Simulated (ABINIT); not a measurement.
# Dielectric function and optical constants of NaI

Aim: the dielectric function of NaI, and the optical constants that follow from it.

Calculated with ABINIT 10.8.3; DFT, PBE, plane waves with norm-conserving potentials (PseudoDojo), scalar-relativistic, independent-particle linear optical response without local fields.

### Step 1. Starting point

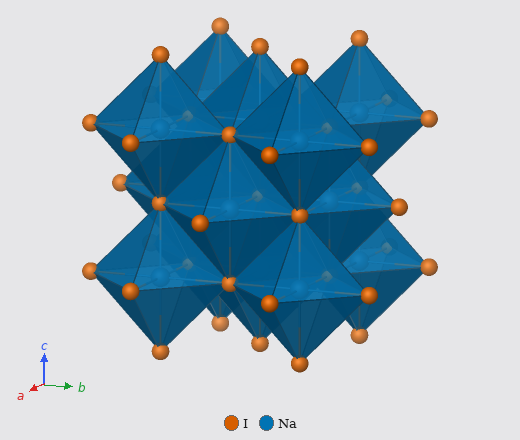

The starting structure, seen slightly off an axis (iodine orange, sodium blue). This picture shows the conventional cell, with its axes. Some periodic images of atoms are drawn too.

### Step 2. Ground state, bands and velocity matrix elements

First the ground state: is it a metal or has it a gap?

This step: DFT, PBE, plane waves with norm-conserving potentials (PseudoDojo), scalar-relativistic, ground state, bands at fixed density and velocity matrix elements (ABINIT 10.8.3).

Input file run.abi:

```
# ground state, bands on a dense mesh, and the derivatives d/dk of the wave functions
ndtset 3

ngkpt1 6 6 6
shiftk1 0.0 0.0 0.0
tolvrs1 1.0d-12
nband1 12
prtden1 1

iscf2 -2
getden2 1
ngkpt2 9 9 9
shiftk2 0.0 0.0 0.0
kptopt2 1
nband2 39
nbdbuf2 4
tolwfr2 1.0d-14

optdriver3 8
wfk_task3 "wfk_ddk"
prtevk3 1
getwfk3 2
getden3 1
iscf3 -2
ngkpt3 9 9 9
shiftk3 0.0 0.0 0.0
kptopt3 1
nband3 39

nshiftk 1
occopt 3
tsmear 0.001837
ecut 45.0
nstep 80
iomode 3
chksymbreak 0
chkprim 0
chksymtnons 0
acell 3*1.0 Angstrom
rprim
  0.000000000000 3.236400000000 3.236400000000
  3.236400000000 0.000000000000 3.236400000000
  3.236400000000 3.236400000000 0.000000000000
natom 2
ntypat 2
znucl 53 11
typat 1 2
xred
  0.500000000000 0.500000000000 0.500000000000
  0.000000000000 0.000000000000 0.000000000000
pseudos "I.upf, Na.upf"
```

On the command line:

```bash
$ mpirun -n 4 abinit run.abi
```

Numbers of over 12 decimals in the logs are rounded to 6 here.

The program printed:

```text
DATASET    1 : space group Fm -3 m (#225); Bravais cF (face-center cubic)
 DATASET    2 : space group Fm -3 m (#225); Bravais cF (face-center cubic)
 DATASET    3 : space group Fm -3 m (#225); Bravais cF (face-center cubic)
            ngfft          54      54      54
                         0.11111    0.11111    0.05556    0.02778    0.11111    0.05556
                         0.01389    0.11111    0.11111    0.05556
                         0.03292    0.03292    0.03292    0.03292    0.03292    0.03292
                         0.01646    0.00823    0.03292    0.03292    0.03292    0.03292
                         0.01646    0.00823    0.03292    0.03292    0.01646    0.00823
                         0.01646    0.03292    0.06584    0.06584    0.03292    0.06584
                         0.06584    0.03292    0.03292    0.03292    0.03292
                         0.03292    0.03292    0.03292    0.03292    0.03292    0.03292
                         0.01646    0.00823    0.03292    0.03292    0.03292    0.03292
                         0.01646    0.00823    0.03292    0.03292    0.01646    0.00823
                         0.01646    0.03292    0.06584    0.06584    0.03292    0.06584
                         0.06584    0.03292    0.03292    0.03292    0.03292
== DATASET  1 ==================================================================
 Real(R)+Recip(G) space primitive vectors, cartesian coordinates (Bohr,Bohr^-1):
 R(1)=  0.0000000  6.1159096  6.1159096  G(1)= -0.0817540  0.0817540  0.0817540
 R(2)=  6.1159096  0.0000000  6.1159096  G(2)=  0.0817540 -0.0817540  0.0817540
 R(3)=  6.1159096  6.1159096  0.0000000  G(3)=  0.0817540  0.0817540 -0.0817540
 Unit cell volume ucvol=  4.5752326E+02 bohr^3
 Angles (23,13,12)=  6.00000000E+01  6.00000000E+01  6.00000000E+01 degrees
 getcut: wavevector=  0.0000  0.0000  0.0000  ngfft=  54  54  54
     iter   Etot(hartree)      deltaE(h)  residm     vres2
 ETOT  1  -58.669128887516    -5.867E+01 3.607E-01 6.438E+01
 ETOT  2  -58.744727767724    -7.560E-02 1.599E-03 7.798E+00
 ETOT  3  -58.745406633577    -6.789E-04 2.765E-04 5.854E-01
 ETOT  4  -58.745463536769    -5.690E-05 1.625E-04 1.868E-01
 ETOT  5  -58.745471233269    -7.697E-06 2.175E-05 6.717E-03
 ETOT  6  -58.745471452790    -2.195E-07 2.862E-05 9.994E-05
 ETOT  7  -58.745471457520    -4.730E-09 3.679E-06 1.563E-06
 ETOT  8  -58.745471457600    -7.943E-11 5.389E-06 2.662E-08
 ETOT  9  -58.745471457597     2.068E-12 6.605E-07 1.319E-10
 ETOT 10  -58.745471457598    -2.700E-13 1.031E-06 2.831E-12
 ETOT 11  -58.745471457607    -8.967E-12 1.198E-07 8.328E-14
 At SCF step   11       vres2   =  8.33E-14 < tolvrs=  1.00E-12 =>converged.
 Cartesian components of stress tensor (hartree/bohr^3)
  sigma(1 1)= -1.41996146E-05  sigma(3 2)=  0.00000000E+00
  sigma(2 2)= -1.41996146E-05  sigma(3 1)=  0.00000000E+00
  sigma(3 3)= -1.41996146E-05  sigma(2 1)=  0.00000000E+00
 Mean square residual over all n,k,spin=   63.744E-11; max=  11.981E-08
 Fermi (or HOMO) energy (hartree) =   0.06664   Average Vxc (hartree)=  -0.28324
 Eigenvalues (hartree) for nkpt=  16  k points:
 kpt#   1, nband= 12, wtk=  0.00463, kpt=  0.0000  0.0000  0.0000 (reduced coord)
  -1.85327   -0.82144   -0.82144   -0.82144   -0.40100    0.00393    0.00393    0.00393
   0.13767    0.29665    0.29665    0.29665
   2.00000    2.00000    2.00000    2.00000    2.00000    2.00000    2.00000    2.00000
   0.00000    0.00000    0.00000    0.00000
kinetic             :  3.10150179069416E+01
hartree             :  2.14416434159123E+01
xc                  : -1.08882942533704E+01
Ewald energy        : -2.99766697443574E+01
psp_core            :  9.97769128881818E-01
local_psp           : -5.84354076576307E+01
non_local_psp       : -1.28995302539839E+01
internal            : -5.87454714576067E+01
'-kT*entropy'       :  1.25262822077192E-15
total_energy        : -5.87454714576067E+01
total_energy_eV     : -1.59854571403519E+03
 Cartesian components of stress tensor (hartree/bohr^3)
  sigma(1 1)= -1.41996146E-05  sigma(3 2)=  0.00000000E+00
  sigma(2 2)= -1.41996146E-05  sigma(3 1)=  0.00000000E+00
  sigma(3 3)= -1.41996146E-05  sigma(2 1)=  0.00000000E+00
-Cartesian components of stress tensor (GPa)         [Pressure=  4.1777E-01 GPa]
== DATASET  2 ==================================================================
 Real(R)+Recip(G) space primitive vectors, cartesian coordinates (Bohr,Bohr^-1):
 R(1)=  0.0000000  6.1159096  6.1159096  G(1)= -0.0817540  0.0817540  0.0817540
 R(2)=  6.1159096  0.0000000  6.1159096  G(2)=  0.0817540 -0.0817540  0.0817540
 R(3)=  6.1159096  6.1159096  0.0000000  G(3)=  0.0817540  0.0817540 -0.0817540
 Unit cell volume ucvol=  4.5752326E+02 bohr^3
 Angles (23,13,12)=  6.00000000E+01  6.00000000E+01  6.00000000E+01 degrees
 getcut: wavevector=  0.0000  0.0000  0.0000  ngfft=  54  54  54
 Mean square residual over all n,k,spin=   44.253E-16; max=  99.904E-16
 Eigenvalues (hartree) for nkpt=  35  k points:
 kpt#   1, nband= 39, wtk=  0.00137, kpt=  0.0000  0.0000  0.0000 (reduced coord)
  -1.85327   -0.82144   -0.82144   -0.82144   -0.40100    0.00393    0.00393    0.00393
   0.13767    0.29665    0.29665    0.29665    0.36506    0.36506    0.39121    0.43153
   0.43153    0.43153    0.59912    0.82530    0.82530    0.82530    0.85002    0.85002
   0.85002    0.86579    0.86579    0.86579    0.91947    0.91947    1.07641    1.07641
   1.08791    1.15420    1.15420    1.15420    1.19487    1.22382    1.22382
== DATASET  3 ==================================================================
            ngfft          54      54      54
                         0.11111    0.11111    0.05556    0.02778    0.11111    0.05556
                         0.01389    0.11111    0.11111    0.05556
                         0.03292    0.03292    0.03292    0.03292    0.03292    0.03292
                         0.01646    0.00823    0.03292    0.03292    0.03292    0.03292
                         0.01646    0.00823    0.03292    0.03292    0.01646    0.00823
                         0.01646    0.03292    0.06584    0.06584    0.03292    0.06584
                         0.06584    0.03292    0.03292    0.03292    0.03292
                         0.03292    0.03292    0.03292    0.03292    0.03292    0.03292
                         0.01646    0.00823    0.03292    0.03292    0.03292    0.03292
                         0.01646    0.00823    0.03292    0.03292    0.01646    0.00823
                         0.01646    0.03292    0.06584    0.06584    0.03292    0.06584
                         0.06584    0.03292    0.03292    0.03292    0.03292
[shortened to cell, iterations, levels, energies and stress; the echo of variables, forces, comments, warnings and credits are left out]
```

The job ended after 84 s (4 MPI ranks of Intel Xeon Platinum 8488C (Sapphire Rapids), shared host; peak memory 0.15 GiB).

Read-outs, printed or worked out from the files:

```
total energy           : -58.75 Ha
gap on the k-mesh      : 3.639 eV
direct gap on the mesh : 3.639 eV
```

There is a gap, 3.64 eV on this mesh (points off the mesh can give less), so no carriers' term is needed.

### Step 3. Optical response

With the density converged, the vertical transitions are summed over the zone.

This step: DFT, PBE, plane waves with norm-conserving potentials (PseudoDojo), scalar-relativistic, independent-particle linear optical response without local fields (ABINIT 10.8.3).

Input file optic.abi:

```
&FILES
 ddkfile_1 = 'runo_DS3_1_EVK.nc',
 ddkfile_2 = 'runo_DS3_2_EVK.nc',
 ddkfile_3 = 'runo_DS3_3_EVK.nc',
 wfkfile = 'runo_DS2_WFK.nc'
/
&PARAMETERS
 broadening = 0.001837,
 domega = 0.0020212,
 maxomega = 0.80849,
 scissor = 0.0,
 tolerance = 0.002,
 nband_sum = 35
/
&COMPUTATIONS
 num_lin_comp = 1,
 lin_comp = 11,
 num_nonlin_comp = 0,
 num_linel_comp = 0,
 num_nonlin2_comp = 0
/
```

On the command line:

```bash
$ optic optic.abi
```

The program printed:

```text

 OPTIC has originally been developed by
 S. Sharma, J. K. Dewhurst and C. Ambrosch-Draxl, Phys. Rev. B 67, 165332 (2003), and
 S. Sharma and C. Ambrosch-Draxl, Physica Scripta T 109 (2004).

 rprimd(bohr)      =   0.00000   6.11591   6.11591
                       6.11591   0.00000   6.11591
                       6.11591   6.11591   0.00000
 natom             =       2
 nkpt,mband        =      35      39
 ecut              =  45.00000 Ha
 newocc: new Fermi energy is       0.070928 , with nelect=     16.000000, Number of bisection calls: 7
 Fermi level: 1.9301  (eV)

 fermie            =   0.07093 Ha   1.93005 eV
 Scissor shift     =   0.00000 Ha
 Tolerance on closeness to singularities     =   0.00200 Ha
 Smearing factor      =   0.00184 Ha
 Will use the antiresonant approximation (meaning that the antiresonant terms are neglected)
 Will not perform the bands decomposition
 linear coeffs to be calculated :
 11
 non-linear coeffs to be calculated :

 electronic part of electro-optic coeffs to be calculated :

 non-linear coeffs (V2) to be calculated :

 linear optic matrix elements will be printed :0
 optic : Call pmat2cart
 No scissor shift to be applied. Returning to main optic routine.
 optic : Call linopt
  linopt            1           1
 calculated the component:           1           1   of dielectric function
  with broadening:         (0.000000,1.83700000000000009E-003)
 and scissors shift:   0.000000
 energy window:   81.899383      eV   3.009747      Ha
 optic : Call nlinopt
 optic : Call linelop
 optic : Call nonlinopt

================================================================================

 Calculation completed.
-
program: optic
version: 10.8.3
start_datetime:
end_datetime:
overall_cpu_time:           0.1
overall_wall_time:           0.1
mpi_procs: 1
omp_threads: 1
...
```

Elapsed: 0.92 s, on 1 thread; peak memory 0.05 GiB.

This step gave:

```
electronic dielectric constant ε∞, mean over x, y and z (by symmetry where fewer were run) : 3.749
centre of weight of the strongest loss peak in the window                                  : 13.46 eV
```

The Im ε, E ∥ x has structure finer than the step of the table below, so its rows give means over 2 eV, whole bins alone (the curve runs from 0.0550 to 21.9 eV). Peaks (eV: height): 5.8: 10.8, 6.2: 8.42, 6.4: 7.93, 6.9: 6.98, 7.3: 7.50, 7.8: 6.98, 8.2: 6.86.

Sum at mesh points, not converged in k; values under the direct gap are tails of Lorentzian lines. Im ε, E ∥ x against photon energy; means over each step:

```tsv
photon energy (eV)	Im ε, E ∥ x
2	0.0176
4	0.649
6	5.77
8	5.30
10	1.86
12	0.760
14	0.590
16	0.449
18	0.257
20	0.157
```

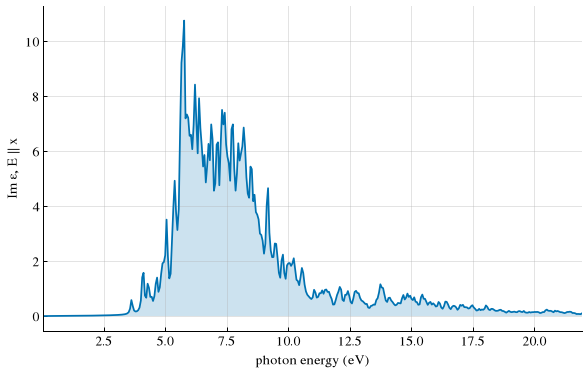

Im ε, E ∥ x, plotted against photon energy.

The reflectivity at normal incidence, E ∥ x has structure finer than the step of the table below, so its rows give means over 2 eV, whole bins alone (the curve runs from 0.0550 to 21.9 eV). Peaks (eV: height): 8.8: 46.5, 9.2: 52.7, 9.6: 53.4, 9.8: 50.7, 10.3: 50.6, 10.8: 57.9, 11.8: 47.4.

Sum at mesh points, not converged in k. Reflectivity at normal incidence, E ∥ x against photon energy; means over each step:

```tsv
photon energy (eV)	reflectivity at normal incidence, E ∥ x (%)
2	11.4
4	16.7
6	28.6
8	36.2
10	44.6
12	29.9
14	16.1
16	14.1
18	8.41
20	3.51
```

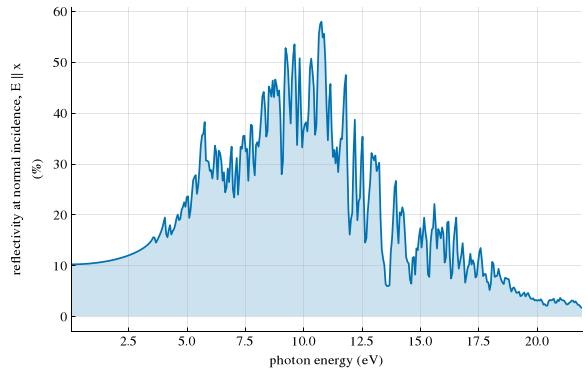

Reflectivity at normal incidence, E ∥ x, plotted against photon energy.

The loss function −Im 1/ε at q → 0, E ∥ x has structure finer than the step of the table below, so its rows give means over 1 eV, whole bins alone (the curve runs from 0.0550 to 21.9 eV). Peaks (eV: height): 13.3: 3.15, 14.4: 2.39, 16.0: 2.59, 16.2: 2.98, 16.6: 3.09, 16.8: 2.52, 17.6: 2.52.

Sum at mesh points, not converged in k; values under the direct gap are tails of Lorentzian lines. Loss function −Im 1/ε at q → 0, E ∥ x against energy loss; means over each step:

```tsv
energy loss (eV)	loss function −Im 1/ε at q → 0, E ∥ x
1	4.5e-4
2	9.8e-4
3	0.00208
4	0.0193
5	0.0347
6	0.0977
7	0.150
8	0.173
9	0.230
10	0.356
11	0.644
12	1.14
13	1.75
14	1.48
15	1.47
16	2.02
17	1.98
18	1.65
19	0.948
20	0.540
21	0.549
```

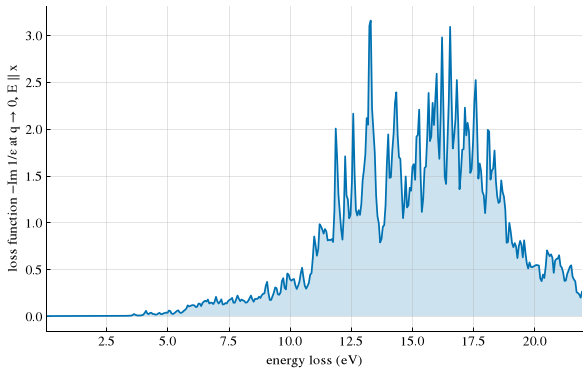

Loss function −Im 1/ε at q → 0, E ∥ x against energy loss.

Optical constants at common wavelengths, from n + ik = √ε:

```tsv
wavelength (nm)	n	k	R (%)	1/α
1550	1.95	0.001	10.3	95 µm
800	1.98	0.003	10.8	23 µm
633	2.00	0.004	11.2	13 µm
365	2.22	0.017	14.3	1.7 µm
308	2.50	0.145	18.6	169 nm
248	2.80	0.390	23.2	51 nm
193	2.13	1.653	32.1	9.3 nm
```

Below the direct gap, k and the depth come from the tails of the Lorentzian lines, not from transitions.

Rows near the edge hang on the gap, which this functional as a rule makes too small, and phonon-assisted absorption is left out.

### Step 4. Outcome

```
electronic dielectric constant ε∞, mean over x, y and z (by symmetry where fewer were run) (independent particles) : 3.75
centre of weight of the strongest loss peak in the window, first axis                                              : 13.5 eV
```

What this shows: At this level (PBE, independent particles) NaI has ε∞ = 3.75 and n = 1.95 at 1550 nm. On the mesh the gap is 3.64 eV and the least direct gap 3.64 eV. Excitons and phonon-assisted transitions are missing, and so are local fields; PBE gaps are as a rule too small, which pulls the onset down and ε∞ up. Spin-orbit coupling is left out although heavy atoms are present. The sum runs over mesh points 0.19 Å⁻¹ apart with no interpolation, so peaks are partly noise of the mesh and static values carry its error. Besides steps told in other documents, this task had 1 run with a known fault of program or setting; those not told in a step above aren't shown.

[Logs are printed without paths, hosts, clocks, repeated set-up lines and the standing remarks that a program may print on its own settings, such as how far it seeks lower states.]

[Hosts, paths, dates, database ids (printed as entryN), source tags and the programs' standing remarks are cut or masked in the printed files.]
